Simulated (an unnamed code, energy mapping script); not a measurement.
## EuAg4Sb2: J from the energies of magnetic orders

Wanted: the magnetic order of EuAg4Sb2, its couplings and an estimate of its ordering temperature, by PBE+25 % on-site EXX.

Method: PBE with 25 % exact exchange on Eu f, ortho-atomic projectors; plane waves, collinear spin, no spin–orbit coupling, in the unnamed code.

## 1. Starting point

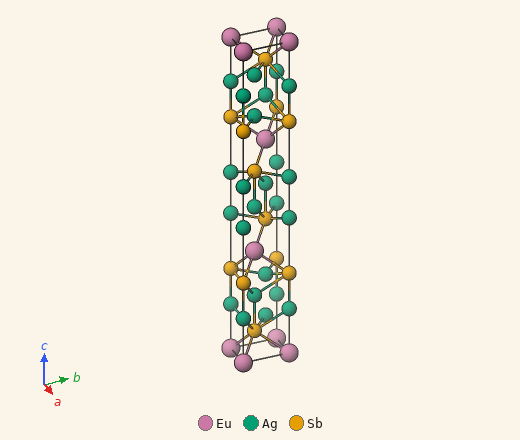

The cell as given, slightly off an axis (europium pink, silver teal, antimony orange). This picture shows the conventional cell, with its axes. Bonds to atoms that aren't drawn are left out. Some periodic images of atoms are drawn too.

Exact exchange inside the open shell alone is meant to stand in for a hybrid functional at about the cost of a +U run; the other states stay uncorrected.

## 2. Parallel start in cell A (14 atoms)

The parallel order is the zero of energy for this cell and mesh.

Input file input.yaml:

```yaml
crystal:
  lattice:
    - [-4.7239, 0.0, 0.0]
    - [0.0, 8.18203481, 0.0]
    - [2.36195, -1.363672468, -8.229666667]
  atoms:
    - { symbol: Eu, position: [0.0, 0.0, 0.0], spin: 7.0 }
    - { symbol: Eu, position: [0.5, 0.5, 0.0], spin: 7.0 }
    - { symbol: Ag, position: [0.78706, 0.92902, 0.57412] }
    - { symbol: Ag, position: [0.28706, 0.42902, 0.57412] }
    - { symbol: Ag, position: [0.71294, 0.57098, 0.42588] }
    - { symbol: Ag, position: [0.21294, 0.07098, 0.42588] }
    - { symbol: Ag, position: [0.348835, 0.782945, 0.69767] }
    - { symbol: Ag, position: [0.848835, 0.282945, 0.69767] }
    - { symbol: Ag, position: [0.151165, 0.717055, 0.30233] }
    - { symbol: Ag, position: [0.651165, 0.217055, 0.30233] }
    - { symbol: Sb, position: [0.61549, 0.87183, 0.23098] }
    - { symbol: Sb, position: [0.11549, 0.37183, 0.23098] }
    - { symbol: Sb, position: [0.88451, 0.62817, 0.76902] }
    - { symbol: Sb, position: [0.38451, 0.12817, 0.76902] }
magnetization:
  spin_polarized: true
kpoints:
  mp_grid: { grid: [7, 4, 7] }
hamiltonian:
  xc: pbe
  hubbard:
    sites: [{ species: Eu, l: f, exx: { coeff: 0.25 } }]
    projectors: ortho-atomic
scf:
  occupations: { method: fermi_dirac, width: 0.1 }
output:
  eigenvalues: true
```

Launch:

```sh
$ dft run input.yaml --threads 8 --pin off --max-ram 14336MiB --backend cpu --events-out ev --progress --plain --runs-dir out
```

Numbers of over 12 decimals in the logs are rounded to 6 here.

What it wrote:

```text
Engine: dft, aarch64-unknown-linux-gnu
Pseudopotentials: kind: paw
Pseudopotential: Eu, paw, valence charge 17, recommended cutoff 420 eV (normal), Eu.paw
Pseudopotential: Ag, paw, valence charge 19, recommended cutoff 420 eV (normal), Ag.paw
Pseudopotential: Sb, paw, valence charge 15, recommended cutoff 420 eV (normal), Sb.paw
Functional definition: PBE
  parameter kappa = 0.804
  parameter beta = 0.066725
  exchange = pbe_x(kappa = kappa, mu = beta*pi^2/3)
  correlation = pbe_c(beta = beta)
Crystal: 14 atoms, lattice volume = 318.086 Å³
Basis set: ecut = 420 eV, 6219 PW (Γ)
Bands: 156, of which v1, the nominal top of the filled ones, is band 123 counted from 1 (122 counted from 0)
Symmetry: 8 space group operations
Space group: R-3m (ITA 166), of the structure as read, at distance tolerance 6.8e-5 Å
Magnetic group: BNS 166.97 (UNI 1327), of the structure as read, at distance tolerance 6.8e-5 Å
k-points: 60 of 196
Non-local potential: Eu, projectors of the file, l = 0: 3, l = 1: 2, l = 2: 2, l = 3: 3
Non-local potential: Ag, projectors of the file, l = 0: 3, l = 1: 2, l = 2: 2, l = 3: 1
Non-local potential: Sb, projectors of the file, l = 0: 2, l = 1: 2, l = 2: 2, l = 3: 2
PAW form: soft (Blöchl's): semilocal exchange-correlation on the pseudo side does not see the compensation charge
PAW one-centre angular grid: Eu, 590 points (default); XC on 64 Gauss nodes
PAW one-centre angular grid: Ag, 590 points (default); XC on 64 Gauss nodes
PAW one-centre angular grid: Sb, 590 points (default); XC on 64 Gauss nodes
Initial density: superposition of atomic densities (chi_scale 0.1, normalization cell)
Starting moments: Σ|m| = 14 μB on 2 of 14 sites
Initial wavefunctions: pseudopotential atomic-orbital guess
Functional: x = pbe(κ = 0.804, μ = 0.219515), c = pbe(β = 0.066725)
SCF iter   1: F=—  HF=-104175.282391 eV  |F-HF|=—  |Δ(HF+E_count)|=         —  Δρ=1.66e-1 (↑1.66e-1 ↓1.04e-1)  dr2=4.68e1  dr2_m=4.98e1  M=13.914 μB ∫|m|=14.736 μB  β_m=1.00  ethr=3.10e-3  ⟨swp⟩=6.0  Hψ=65918  notcnv=0  defer=7
preconditioner: auto → Kerker (q_TF=auto, 2.614 Å⁻¹)  [metal: Δε(μ)=0.022 eV  Ē_g=8.138 eV  σ=0.100 eV  W_gap=0.06  n_scr=92 (ndim 8)  ℏωp=24.5 eV  f_vac=0.000  D(μ)=8.20/eV (n_scr^D=54)]
spin=Collinear: Kerker preconditioning applied to the charge; magnetization (m = ρ↑ − ρ↓) channel mixes plain (no charge-response kernel on spin).
SCF iter   2: F=—  HF=-104163.439875 eV  |F-HF|=—  |Δ(HF+E_count)|=    1.18e1  Δρ=3.79e-2 (↑3.79e-2 ↓3.44e-2)  dr2=7.48e0  dr2_m=3.19e0  M=14.086 μB ∫|m|=14.682 μB  β_m=1.00  ethr=3.10e-3  ⟨swp⟩=3.7  Hψ=43500  notcnv=0  defer=1247
SCF iter   3: F=—  HF=-104163.892836 eV  |F-HF|=—  |Δ(HF+E_count)|=   4.53e-1  Δρ=1.26e-2 (↑1.26e-2 ↓7.99e-3)  dr2=3.26e0  dr2_m=7.01e-2  M=14.087 μB ∫|m|=14.620 μB  β_m=1.00  ethr=3.04e-3  ⟨swp⟩=2.5  Hψ=23449  notcnv=0  defer=1318
[...]
SCF iter  10: F=—  HF=-104174.328351 eV  |F-HF|=—  |Δ(HF+E_count)|=   8.73e-2  Δρ=3.30e-3 (↑3.30e-3 ↓5.01e-4)  dr2=4.49e-2  dr2_m=6.39e-3  M=13.949 μB ∫|m|=14.329 μB  β_m=1.00  ethr=6.43e-6  ⟨swp⟩=2.0  Hψ=22614  notcnv=0  defer=2002
[...]
spin-set hold released at iteration 12 (site moments contracting): the magnetisation degrees of freedom join the quasi-Newton model from the next iteration; the mixer history was flushed
[...]
SCF iter  91: F=—  HF=-104174.394227 eV  |F-HF|=—  |Δ(HF+E_count)|=   6.82e-6  Δρ=3.07e-5 (↑3.07e-5 ↓1.55e-6)  dr2=3.63e-6  dr2_m=6.93e-7  M=13.895 μB ∫|m|=14.268 μB  β_m=0.01  ethr=8.89e-11  ⟨swp⟩=3.0  Hψ=33252  notcnv=0
SCF iter  92: F=—  HF=-104174.394252 eV  |F-HF|=—  |Δ(HF+E_count)|=   2.45e-5  Δρ=8.19e-5 (↑8.19e-5 ↓3.67e-6)  dr2=2.50e-5  dr2_m=4.86e-6  M=13.894 μB ∫|m|=14.266 μB  β_m=0.01  ethr=8.89e-11  ⟨swp⟩=3.1  Hψ=38754  notcnv=0  recentre
SCF iter  93: F=—  HF=-104174.394221 eV  |F-HF|=—  |Δ(HF+E_count)|=   3.08e-5  Δρ=2.85e-5 (↑2.85e-5 ↓1.36e-6)  dr2=2.97e-6  dr2_m=5.97e-7  M=13.896 μB ∫|m|=14.268 μB  β_m=0.01  ethr=8.89e-11  ⟨swp⟩=3.5  Hψ=40883  notcnv=0
SCF iter  94: F=—  HF=-104174.394212 eV  |F-HF|=—  |Δ(HF+E_count)|=   8.74e-6  Δρ=3.75e-5 (↑3.75e-5 ↓1.70e-6)  dr2=5.08e-6  dr2_m=1.03e-6  M=13.896 μB ∫|m|=14.268 μB  β_m=0.00  ethr=8.89e-11  ⟨swp⟩=3.3  Hψ=35168  notcnv=0
SCF iter  95: F=—  HF=-104174.394220 eV  |F-HF|=—  |Δ(HF+E_count)|=   8.27e-6  Δρ=3.09e-5 (↑3.09e-5 ↓1.41e-6)  dr2=3.53e-6  dr2_m=6.91e-7  M=13.896 μB ∫|m|=14.268 μB  β_m=0.00  ethr=8.89e-11  ⟨swp⟩=3.1  Hψ=34755  notcnv=0
SCF iter  96: F=—  HF=-104174.394219 eV  |F-HF|=—  |Δ(HF+E_count)|=   1.31e-6  Δρ=3.12e-5 (↑3.12e-5 ↓1.40e-6)  dr2=3.64e-6  dr2_m=7.08e-7  M=13.896 μB ∫|m|=14.268 μB  β_m=0.00  ethr=8.89e-11  ⟨swp⟩=2.0  Hψ=27424  notcnv=0
SCF iter  97: F=—  HF=-104174.394217 eV  |F-HF|=—  |Δ(HF+E_count)|=   1.78e-6  Δρ=3.19e-5 (↑3.19e-5 ↓1.46e-6)  dr2=3.73e-6  dr2_m=7.41e-7  M=13.896 μB ∫|m|=14.268 μB  β_m=0.00  ethr=8.89e-11  ⟨swp⟩=2.0  Hψ=26819  notcnv=0
SCF iter  98: F=—  HF=-104174.394219 eV  |F-HF|=—  |Δ(HF+E_count)|=   2.00e-6  Δρ=2.94e-5 (↑2.94e-5 ↓1.35e-6)  dr2=3.23e-6  dr2_m=6.26e-7  M=13.896 μB ∫|m|=14.268 μB  β_m=0.00  ethr=8.89e-11  ⟨swp⟩=3.0  Hψ=54292  notcnv=0
SCF iter  99: F=—  HF=-104174.394223 eV  |F-HF|=—  |Δ(HF+E_count)|=   4.13e-6  Δρ=3.18e-5 (↑3.18e-5 ↓1.45e-6)  dr2=3.75e-6  dr2_m=7.33e-7  M=13.896 μB ∫|m|=14.268 μB  β_m=0.00  ethr=8.89e-11  ⟨swp⟩=2.4  Hψ=54312  notcnv=0
SCF iter 100: F=—  HF=-104174.394228 eV  |F-HF|=—  |Δ(HF+E_count)|=   4.22e-6  Δρ=3.41e-5 (↑3.41e-5 ↓1.62e-6)  dr2=4.37e-6  dr2_m=8.35e-7  M=13.895 μB ∫|m|=14.268 μB  β_m=0.00  ethr=8.89e-11  ⟨swp⟩=3.4  Hψ=55535  notcnv=0
Occupation matrices written to <dir>
Error: did not converge after 100 iterations: dr2 = 4.37e-6 (threshold 1.00e-7), under the density mixer `msr1`, which `scf.mixing.algorithm: auto` chose by the deck's other keys (type `scf.mixing.algorithm: msr1` to keep it); raise `scf.max_iter`, which need not help a stalled SCF, or adjust the mixing (`scf.mixing`) or, under a smearing, its width (`scf.occupations.width`, in either direction: another width is another result); this SCF holds its density and magnetisation to the symmetry operations that it keeps, and cannot end on a state that breaks one of them: if the state sought breaks one, re-run with `crystal.symmetry.detect: [rest of the remark cut]
```

The job ended after 6.6 min (8 threads of Arm Neoverse V2, shared host; peak memory 5.4 GiB).

In the SCF lines HF is the Harris–Foulkes energy and dr2 the Hartree energy of the density residual, in eV; the loop may stop once dr2 is under the threshold and the program's other checks hold. Hψ counts applications of the Hamiltonian.

The run stopped without converging, so none of its numbers is a property of the system.

The program's message: “Error: did not converge after 100 iterations: dr2 = 4.37e-6 (threshold 1.00e-7), under the density mixer `msr1`, which `scf.mixing.algorithm: auto` chose by the deck's other keys (type `scf.mixing.alg …”

## 3. Mapping onto a Heisenberg model

Each energy difference is a sum of couplings weighted by the pairs that the order reverses. A few near shells are fitted to the differences by least squares. Energies are those extrapolated to zero occupation width, not the free energies F.

No pair of orders in one cell converged with its signs kept, so no coupling can be fitted.

## 4. What came out

| Item | Value |
| --- | --- |
| couplings | not obtained |

**Reading.** The runs did not converge or finish, so there are no energies to compare.

[Logs and program files are shortened in this print: banners, set-up blocks, solver, clock and traceback lines can be left out without a mark of their own.]

[Logs are printed without paths, hosts, clocks, repeated set-up lines and the standing remarks that a program may print on its own settings, such as how far it seeks lower states.]

[Hosts, paths, dates, database ids (printed as entryN), source tags and the programs' standing remarks are cut or masked in the printed files.]

[Where a cell is said to come from a database of computed structures, the database is the Materials Project.]
